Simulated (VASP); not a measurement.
**How k-mesh and plane-wave cutoff change a VASP run on Te2Au**

Aim: find how far the k-mesh and plane-wave cutoff must be pushed for Te2Au, and what that costs. The atoms are off their equilibrium sites, so that forces can be compared too. The series runs use LDA. The k-mesh tried: 2 2 2; 3 3 2; 3 3 3; 4 4 3; 5 5 4; 7 7 5; 9 9 7; 11 11 8. The plane-wave cutoff tried: ENCUT = 140; ENCUT = 170; ENCUT = 210; ENCUT = 230; ENCUT = 260; ENCUT = 300; ENCUT = 370; ENCUT = 460. The atoms of the start are displaced at random from the sites of a C2/m cell.

Program: VASP 6.6.1. Level of theory: LDA; plane waves and PAW (Te, Au). Results are calculated unless marked as measured.

## Step 1: The structure

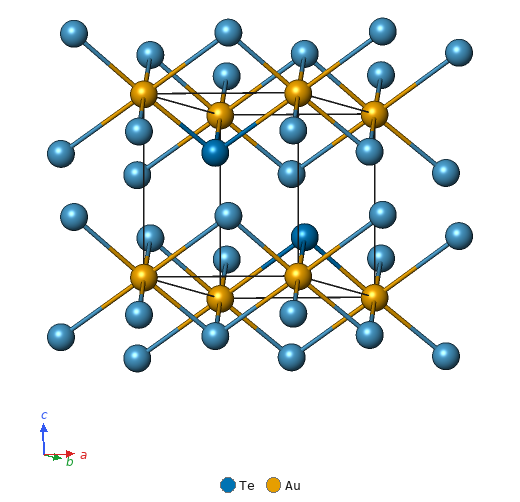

The cell as given, from a free direction (tellurium blue, gold orange). Some periodic images of atoms are drawn too.

Structure file:

```xyz
3
Lattice="3.5974 -2.2073 0.0000 3.5974 2.2073 0.0000 -0.0034 0.0000 5.0703" Properties=species:S:1:pos:R:3 pbc="T T T"
Te    5.0160    0.0020    1.4917
Te    2.2285    0.0094    3.6108
Au    0.0114    0.0205   -0.0131
```

## Step 2: K-mesh: 2 2 2

The sum over the zone converges with the mesh, fast for insulators and slowly for metals. LDA, the lowest rung, knows the local density alone.

The input, INCAR:

```
SYSTEM = Te2Au
PREC = Accurate
ENCUT = 400
EDIFF = 1E-06
NELM = 100
ISMEAR = -1
SIGMA = 0.05
LREAL = .FALSE.
ALGO = Normal
GGA = CA
NBANDS = 17
LASPH = .TRUE.
LORBIT = 11
LWAVE = .FALSE.
LCHARG = .FALSE.
NCORE = 4
ISIF = 2
```

The input, POSCAR:

```
Te2Au
1.0
    3.5973500000     -2.2073000000      0.0000000000
    3.5973500000      2.2073000000      0.0000000000
   -0.0033627501      0.0000000000      5.0702988849
Te Au
2 1
Direct
    0.6968720000      0.6977700000      0.2942090000
    0.3079330000      0.3122110000      0.7121490000
   -0.0030480000      0.0062200000     -0.0025790000
```

The input, KPOINTS:

```
Automatic mesh
0
Gamma
2 2 2
0 0 0
```

Potentials, in the order of the species: Te and Au (PBE family, release 64).

On the command line:

```sh
$ mpirun -np 4 vasp_std
```

Output:

```text
[banner, memory and clock lines left out]
running    4 mpi-ranks, on    1 nodes
 distrk:  each k-point on    4 cores,    1 groups
 distr:  one band on    4 cores,    1 groups

 POSCAR found type information on POSCAR TeAu
 POSCAR found :  2 types and       3 ions
|                                                                             |
|               ----> ADVICE to this user running VASP <----                  |
|                                                                             |
|     You enforced a specific xc type in the INCAR file but a different       |
|     [... a line on the potential file left out ...]
|     I HOPE YOU KNOW WHAT YOU ARE DOING!                                     |
|                                                                             |

 LDA part: xc-table for (Slater(with rela. corr.)+CA(PZ))
 , standard interpolation
 POSCAR, INCAR and KPOINTS ok, starting setup
 FFT: planning ... GRIDC
 FFT: planning ... GRID_SOFT
 FFT: planning ... GRID
 WAVECAR not read
 entering main loop
       N       E                     dE             d eps       ncg     rms          rms(c)
DAV:   1     0.968877551583E+02    0.96888E+02   -0.81956E+03   272   0.903E+02
DAV:   2    -0.906405035194E+01   -0.10595E+03   -0.10357E+03   346   0.188E+02
DAV:   3    -0.129205094778E+02   -0.38565E+01   -0.38372E+01   308   0.372E+01
DAV:   4    -0.129720349540E+02   -0.51525E-01   -0.51516E-01   353   0.462E+00
DAV:   5    -0.129724825673E+02   -0.44761E-03   -0.44761E-03   339   0.356E-01    0.125E+01
DAV:   6    -0.123052711670E+02    0.66721E+00   -0.60519E+00   276   0.192E+01    0.102E+01
DAV:   7    -0.121379532677E+02    0.16732E+00   -0.48986E-01   278   0.664E+00    0.467E+00
DAV:   8    -0.121229205816E+02    0.15033E-01   -0.10135E-01   279   0.237E+00    0.129E+00
DAV:   9    -0.121186275935E+02    0.42930E-02   -0.18966E-02   277   0.115E+00    0.666E-01
DAV:  10    -0.121183719642E+02    0.25563E-03   -0.76613E-04   282   0.176E-01    0.405E-01
DAV:  11    -0.121180115597E+02    0.36040E-03   -0.71738E-04   279   0.235E-01    0.660E-02
DAV:  12    -0.121179983905E+02    0.13169E-04   -0.17357E-04   296   0.967E-02    0.683E-02
DAV:  13    -0.121179992970E+02   -0.90650E-06   -0.68155E-06   270   0.160E-02
   1 F= -.12117999E+02 E0= -.12109186E+02  d E =-.176263E-01
```

Elapsed: 2.4 s, on 4 MPI ranks of AMD EPYC 7R43, shared host; peak memory 0.32 GiB.

Lines that name or quote the potential files are left out of all logs, and their timing lines are given in words.

OUTCAR, selected parts (step 2):

```text
ion  position               nearest neighbor table
   1  0.697  0.698  0.294-   3 2.66   3 3.01   3 3.03   2 3.16   2 3.17   2 3.50
   2  0.308  0.312  0.712-   3 2.65   3 2.97   3 2.98   1 3.16   1 3.17   1 3.50
   3  0.997  0.006  0.997-   2 2.65   1 2.66   2 2.97   2 2.98   1 3.01   1 3.03

  LATTYP: Found a base centered monoclinic cell.
 ALAT       =     7.1947000000
 B/A-ratio  =     0.6135905597
 C/A-ratio  =     0.7047270908
 COS(beta)  =    -0.0006632251

 Subroutine GETGRP returns: Found  1 space group operations
 (whereof  1 operations were pure point group operations)

The static configuration has the point symmetry C_1 .

 Found      8 irreducible k-points:

   k-points           NKPTS =      8   k-points in BZ     NKDIM =      8   number of bands    NBANDS=     17

   dimension x,y,z NGX =    28 NGY =   28 NGZ =   36
   dimension x,y,z NGXF=    56 NGYF=   56 NGZF=   72

   ENCUT  =  400.0 eV  29.40 Ry    5.42 a.u.   6.88  6.88  8.27*2*pi/ulx,y,z

   NELECT =      23.0000    total number of electrons

 k-points in reciprocal lattice and weights: Automatic mesh
   0.00000000  0.00000000  0.00000000       0.125
   0.50000000  0.00000000  0.00000000       0.125
   0.00000000  0.50000000  0.00000000       0.125
   0.50000000  0.50000000  0.00000000       0.125
   0.00000000  0.00000000  0.50000000       0.125
   0.50000000  0.00000000  0.50000000       0.125
   0.00000000  0.50000000  0.50000000       0.125
   0.50000000  0.50000000  0.50000000       0.125

 average (electrostatic) potential at core
       1 -87.4694       2 -87.5087       3 -66.8414

 E-fermi :   7.0046

 k-point     1 :       0.0000    0.0000    0.0000
  band No.  band energies     occupation
    ...
      6       2.5904      2.00000
      7       2.6287      2.00000
      8       3.5281      2.00000
      9       5.9195      2.00000
     10       6.0058      2.00000
     11       7.1329      0.14284
     12       7.1574      0.08994
     13       7.8619      0.00000
     14       9.6782      0.00000
     15      10.0655      0.00000
    ...

 k-point     2 :       0.5000    0.0000    0.0000
  band No.  band energies     occupation
    ...
      8       3.4212      2.00000
      9       3.6214      2.00000
     10       3.9227      2.00000
     11       4.7531      2.00000
     12       5.7686      2.00000
     13       8.7629      0.00000
     14      10.9631      0.00000
     15      12.1520      0.00000
     16      12.2486      0.00000
     17      12.9646      0.00000

 k-point     3 :       0.0000    0.5000    0.0000
  band No.  band energies     occupation
    ...
      8       3.4191      2.00000
      9       3.6240      2.00000
     10       3.9193      2.00000
     11       4.7447      2.00000
     12       5.7909      2.00000
     13       8.7514      0.00000
     14      10.9806      0.00000
     15      12.1285      0.00000
     16      12.2397      0.00000
     17      12.9669      0.00000

  Total       -0.2967657     -1.3889129     -2.3991342     -0.0253110     -0.0208723     -0.5711446
  in kB       -5.9049551    -27.6361789    -47.7372634     -0.5036299     -0.4153107    -11.3644658
  external PRESSURE =     -27.0927991 kB  Pullay stress =       0.0000000 kB

  energy-cutoff  :      400.00
  volume of cell :       80.52
      direct lattice vectors                 reciprocal lattice vectors
     3.597350000 -2.207300000  0.000000000     0.138991202 -0.226521089  0.000092182
     3.597350000  2.207300000  0.000000000     0.138991202  0.226521089  0.000092182
    -0.003362750  0.000000000  5.070298885     0.000000000  0.000000000  0.197227032

 POSITION                                       TOTAL-FORCE (eV/Angst)
 -----------------------------------------------------------------------------------
      5.01603      0.00198      1.49173         0.693153      0.031136      0.537019
      2.22848      0.00944      3.61081        -0.724032      0.015594     -0.633566
      3.60541     -2.18684      5.05722         0.030879     -0.046730      0.096547
 -----------------------------------------------------------------------------------
    total drift:                               -0.000000      0.000101     -0.000047

  FREE ENERGIE OF THE ION-ELECTRON SYSTEM (eV)
  ---------------------------------------------------
  free  energy   TOTEN  =       -12.1179992970 eV

  energy  without entropy=      -12.1003729827  energy(sigma->0) =      -12.10918614

 total charge
# of ion       s       p       d       tot
------------------------------------------
    1        1.423   1.817   0.053   3.293
    2        1.423   1.816   0.056   3.295
    3        0.639   0.352   8.682   9.672
--------------------------------------------------
tot          3.485   3.985   8.791  16.261

[... 3 further parts left out ...]
```

This run has no spin polarisation. Its electron count is odd, so without a moment it is a metal by construction. The PAW data sets were made with PBE, though LDA sets exist; this is a small mismatch.

This step gave:

```yaml
scf_cycles: 13
electrons: 23
bands: 17
irreducible_k_points: 8
symmetry_operations: 1
free_energy_toten: -12.12 eV
energy_at_zero_smearing: -12.11 eV
fermi_energy: 7.005 eV
pressure: -2.709 GPa
metallic: yes
```

The series starts at -4.0364 eV an atom and -2.71 GPa, after 13 cycles in 2.4 s.

## Step 3: K-mesh: 3 3 2

INCAR, as its differences from that of step 2:

```diff
@@ -15,3 +15,4 @@
 LCHARG = .FALSE.
-NCORE = 4
+KPAR = 2
+NCORE = 2
 ISIF = 2
```

POSCAR is that of step 2.

The input, KPOINTS:

```
Automatic mesh
0
Gamma
3 3 2
0 0 0
```

On the command line:

```sh
$ mpirun -np 4 vasp_std
```

Output:

```text
[banner, memory and clock lines left out]
running    4 mpi-ranks, on    1 nodes
[...]
[... a notice as in an earlier step ...]

 LDA part: xc-table for (Slater(with rela. corr.)+CA(PZ))
 , standard interpolation
 POSCAR, INCAR and KPOINTS ok, starting setup
[...]
entering main loop
       N       E                     dE             d eps       ncg     rms          rms(c)
DAV:   1     0.916020583180E+02    0.91602E+02   -0.81702E+03   340   0.904E+02
DAV:   2    -0.946356996046E+01   -0.10107E+03   -0.98566E+02   430   0.184E+02
DAV:   3    -0.130701833529E+02   -0.36066E+01   -0.35743E+01   405   0.359E+01
DAV:   4    -0.131183321758E+02   -0.48149E-01   -0.48137E-01   476   0.436E+00
[...]
DAV:  11    -0.123585172952E+02    0.48184E-04   -0.99738E-05   417   0.912E-02    0.446E-02
DAV:  12    -0.123585113737E+02    0.59214E-05   -0.66230E-05   412   0.708E-02    0.228E-02
DAV:  13    -0.123585109474E+02    0.42630E-06   -0.44186E-06   396   0.176E-02
   1 F= -.12358511E+02 E0= -.12347738E+02  d E =-.215463E-01
```

It took 2.6 s on 4 MPI ranks; peak memory 0.42 GiB; 8.1 s of CPU time.

Parts of OUTCAR (step 3):

```text
  Total       -1.1550523     -1.9545383     -1.7648891     -0.0491577     -0.0655082     -0.1989845
  in kB      -22.9828887    -38.8908239    -35.1172414     -0.9781260     -1.3034633     -3.9593338
  external PRESSURE =     -32.3303180 kB  Pullay stress =       0.0000000 kB

 POSITION                                       TOTAL-FORCE (eV/Angst)
 -----------------------------------------------------------------------------------
      5.01603      0.00198      1.49173         0.451691      0.029999     -0.145011
      2.22848      0.00944      3.61081        -0.471188      0.011466      0.033508
      3.60541     -2.18684      5.05722         0.019497     -0.041465      0.111504
 -----------------------------------------------------------------------------------
    total drift:                                0.000010      0.000076     -0.000024

  FREE ENERGIE OF THE ION-ELECTRON SYSTEM (eV)
  ---------------------------------------------------
  free  energy   TOTEN  =       -12.3585109474 eV

  energy  without entropy=      -12.3369646053  energy(sigma->0) =      -12.34773778

[... 1 part as in an earlier step ...]

[... 2 further parts left out ...]
[key lines of the parts left out:]
E-fermi :   7.0472
```

Against the run before the energy moves by -79.52 meV an atom and the pressure by -0.52 GPa, after 13 cycles in 2.6 s.

## Step 4: K-mesh: 3 3 3

INCAR is that of step 3.

POSCAR is that of step 3.

The input, KPOINTS:

```
Automatic mesh
0
Gamma
3 3 3
0 0 0
```

On the command line:

```sh
$ mpirun -np 4 vasp_std
```

Output:

```text
[... set-up lines as in an earlier step ...]
 entering main loop
       N       E                     dE             d eps       ncg     rms          rms(c)
DAV:   1     0.898878634140E+02    0.89888E+02   -0.81705E+03   484   0.903E+02
DAV:   2    -0.949930051344E+01   -0.99387E+02   -0.97395E+02   587   0.184E+02
DAV:   3    -0.130611994648E+02   -0.35619E+01   -0.35375E+01   563   0.357E+01
DAV:   4    -0.131101438282E+02   -0.48944E-01   -0.48933E-01   691   0.448E+00
[...]
DAV:  11    -0.123181246349E+02    0.48445E-04   -0.10872E-04   564   0.990E-02    0.434E-02
DAV:  12    -0.123181200341E+02    0.46008E-05   -0.58449E-05   558   0.652E-02    0.239E-02
DAV:  13    -0.123181195259E+02    0.50823E-06   -0.33275E-06   467   0.155E-02
   1 F= -.12318120E+02 E0= -.12306905E+02  d E =-.224288E-01
```

Run time: 3 s. Hardware: 4 MPI ranks; peak memory 0.41 GiB.

OUTCAR, selected parts (step 4):

```text
  Total       -0.7764102     -2.7572154     -1.2846647     -0.0438961     -0.0500948     -0.8128239
  in kB      -15.4487804    -54.8622572    -25.5618782     -0.8734309     -0.9967721    -16.1733303
  external PRESSURE =     -31.9576386 kB  Pullay stress =       0.0000000 kB

 POSITION                                       TOTAL-FORCE (eV/Angst)
 -----------------------------------------------------------------------------------
      5.01603      0.00198      1.49173        -0.164537      0.030083     -0.046702
      2.22848      0.00944      3.61081         0.135558      0.015607     -0.063932
      3.60541     -2.18684      5.05722         0.028979     -0.045690      0.110633
 -----------------------------------------------------------------------------------
    total drift:                                0.000016      0.000075     -0.000018

  FREE ENERGIE OF THE ION-ELECTRON SYSTEM (eV)
  ---------------------------------------------------
  free  energy   TOTEN  =       -12.3181195259 eV

  energy  without entropy=      -12.2956907394  energy(sigma->0) =      -12.30690513

[... 1 part as in an earlier step ...]

[... 2 further parts left out ...]
[key lines of the parts left out:]
E-fermi :   7.0502
```

Against the run before the energy moves by +13.61 meV an atom and the pressure by +0.04 GPa, after 13 cycles in 3 s.

## Step 5: K-mesh: 4 4 3

INCAR, as its differences from that of step 4:

```diff
@@ -15,4 +15,3 @@
 LCHARG = .FALSE.
-KPAR = 2
-NCORE = 2
+KPAR = 4
 ISIF = 2
```

POSCAR is that of step 4.

The input, KPOINTS:

```
Automatic mesh
0
Gamma
4 4 3
0 0 0
```

On the command line:

```sh
$ mpirun -np 4 vasp_std
```

Output:

```text
[banner, memory and clock lines left out]
running    4 mpi-ranks, on    1 nodes
[...]
[... a notice as in an earlier step ...]

 LDA part: xc-table for (Slater(with rela. corr.)+CA(PZ))
 , standard interpolation
 POSCAR, INCAR and KPOINTS ok, starting setup
[...]
entering main loop
       N       E                     dE             d eps       ncg     rms          rms(c)
DAV:   1     0.931635468980E+02    0.93164E+02   -0.81487E+03   900   0.899E+02
DAV:   2    -0.924021748695E+01   -0.10240E+03   -0.99630E+02  1121   0.185E+02
DAV:   3    -0.130240461821E+02   -0.37838E+01   -0.37583E+01  1021   0.368E+01
DAV:   4    -0.130769334034E+02   -0.52887E-01   -0.52872E-01  1225   0.465E+00
[...]
DAV:  11    -0.123138743531E+02    0.47854E-04   -0.13197E-04  1057   0.105E-01    0.362E-02
DAV:  12    -0.123138730281E+02    0.13250E-05   -0.37608E-05   993   0.476E-02    0.294E-02
DAV:  13    -0.123138726643E+02    0.36380E-06   -0.13922E-06   596   0.903E-03
   1 F= -.12313873E+02 E0= -.12306840E+02  d E =-.140661E-01
```

Run time: 5.4 s. Hardware: 4 MPI ranks; peak memory 0.52 GiB; 19 s of CPU time.

OUTCAR, selected parts (step 5):

```text
  Total       -0.7490446     -2.9478084     -1.4241147     -0.0228390     -0.0198600     -0.9211995
  in kB      -14.9042681    -58.6546193    -28.3366132     -0.4544432     -0.3951685    -18.3297550
  external PRESSURE =     -33.9651669 kB  Pullay stress =       0.0000000 kB

 POSITION                                       TOTAL-FORCE (eV/Angst)
 -----------------------------------------------------------------------------------
      5.01603      0.00198      1.49173        -0.275938      0.029434     -0.072202
      2.22848      0.00944      3.61081         0.259733      0.009946     -0.030517
      3.60541     -2.18684      5.05722         0.016205     -0.039380      0.102719
 -----------------------------------------------------------------------------------
    total drift:                                0.000015      0.000084     -0.000036

  FREE ENERGIE OF THE ION-ELECTRON SYSTEM (eV)
  ---------------------------------------------------
  free  energy   TOTEN  =       -12.3138726643 eV

  energy  without entropy=      -12.2998065925  energy(sigma->0) =      -12.30683963

[... 1 part as in an earlier step ...]

[... 2 further parts left out ...]
[key lines of the parts left out:]
E-fermi :   7.0236
```

Against the run before the energy moves by +0.02 meV an atom and the pressure by -0.20 GPa, after 13 cycles in 5.4 s.

## Step 6: K-mesh: 5 5 4

INCAR is that of step 5.

POSCAR is that of step 5.

The input, KPOINTS:

```
Automatic mesh
0
Gamma
5 5 4
0 0 0
```

On the command line:

```sh
$ mpirun -np 4 vasp_std
```

Output:

```text
[... set-up lines as in an earlier step ...]
 entering main loop
       N       E                     dE             d eps       ncg     rms          rms(c)
DAV:   1     0.903572766943E+02    0.90357E+02   -0.82241E+03  1798   0.901E+02
DAV:   2    -0.941377050158E+01   -0.99771E+02   -0.97218E+02  2231   0.184E+02
DAV:   3    -0.129986393812E+02   -0.35849E+01   -0.35652E+01  2016   0.360E+01
DAV:   4    -0.130473832113E+02   -0.48744E-01   -0.48678E-01  2515   0.447E+00
[...]
DAV:  11    -0.122953371868E+02    0.80259E-04   -0.18102E-04  1972   0.128E-01    0.417E-02
DAV:  12    -0.122953332079E+02    0.39788E-05   -0.74256E-05  2005   0.692E-02    0.311E-02
DAV:  13    -0.122953326612E+02    0.54674E-06   -0.35414E-06  1770   0.154E-02
   1 F= -.12295333E+02 E0= -.12288267E+02  d E =-.141315E-01
```

Elapsed: 8.8 s, on 4 MPI ranks; peak memory 0.6 GiB.

OUTCAR, selected parts (step 6):

```text
  Total       -0.8348475     -2.6704178     -1.4473977     -0.0157619      0.0103798     -0.7088996
  in kB      -16.6115494    -53.1351825    -28.7998908     -0.3136251      0.2065339    -14.1054750
  external PRESSURE =     -32.8488742 kB  Pullay stress =       0.0000000 kB

 POSITION                                       TOTAL-FORCE (eV/Angst)
 -----------------------------------------------------------------------------------
      5.01603      0.00198      1.49173        -0.149361      0.013696     -0.056035
      2.22848      0.00944      3.61081         0.138499      0.023601     -0.049304
      3.60541     -2.18684      5.05722         0.010863     -0.037296      0.105339
 -----------------------------------------------------------------------------------
    total drift:                                0.000013      0.000080     -0.000020

  FREE ENERGIE OF THE ION-ELECTRON SYSTEM (eV)
  ---------------------------------------------------
  free  energy   TOTEN  =       -12.2953326612 eV

  energy  without entropy=      -12.2812011556  energy(sigma->0) =      -12.28826691

[... 1 part as in an earlier step ...]

[... 2 further parts left out ...]
[key lines of the parts left out:]
E-fermi :   7.0416
```

Against the run before the energy moves by +6.19 meV an atom and the pressure by +0.11 GPa, after 13 cycles in 8.8 s.

(Continued in part 2 of 3.)

[Lines on the potential files, build, host, timing and source positions are cut from VASP's logs without a mark.]

[Logs are printed without paths, hosts, clocks, repeated set-up lines and the standing remarks that a program may print on its own settings, such as how far it seeks lower states.]

[Hosts, paths, dates, database ids (printed as entryN), source tags and the programs' standing remarks are cut or masked in the printed files.]

[A measured line is paired with the nearest computed mode of its activity, which favours agreement.]

[In band tables of VASP the shares of atoms and orbitals are scaled to a sum of 1 inside the atoms' spheres.]
